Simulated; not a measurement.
# Neighbours in ZrO₂, shell by shell

ZrO₂, cubic, space group Fm3̄m (No. 225), with a = 5.026 Å. This is the relaxed structure, by LDA.

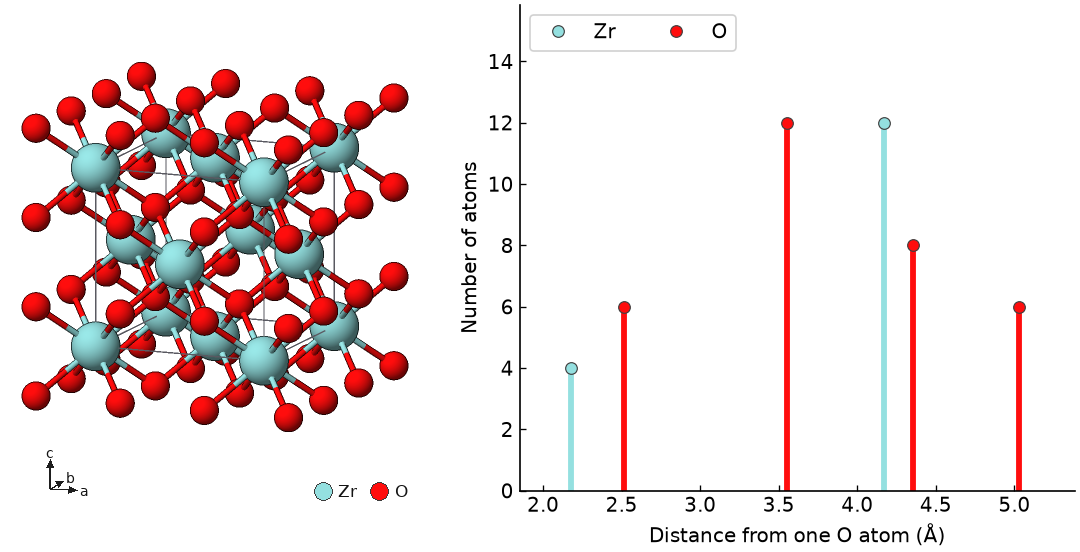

Counting outward from one O, the atoms come in shells: 4 Zr at 2.18 Å, 6 O at 2.51 Å, 12 O at 3.55 Å and 12 Zr at 4.17 Å. These are the distances at which a pair distribution function of the crystal peaks. The nearest other O atoms lie 2.51 Å away, 1.15 times as far as the first shell.

```
distance (Å)  element  atoms
       2.177       Zr      4
       2.513        O      6
       3.554        O     12
       4.168       Zr     12
       4.353        O      8
       5.026        O      6
```

Pure ZrO₂ takes this form only at high temperature.

The run (cell relaxation, LDA, ZrO2, 3 atoms, k-mesh 8×8×8, cutoff 420 eV) took 2.1 s on 4 threads of AMD EPYC 7B13 (Zen 3), shared host.
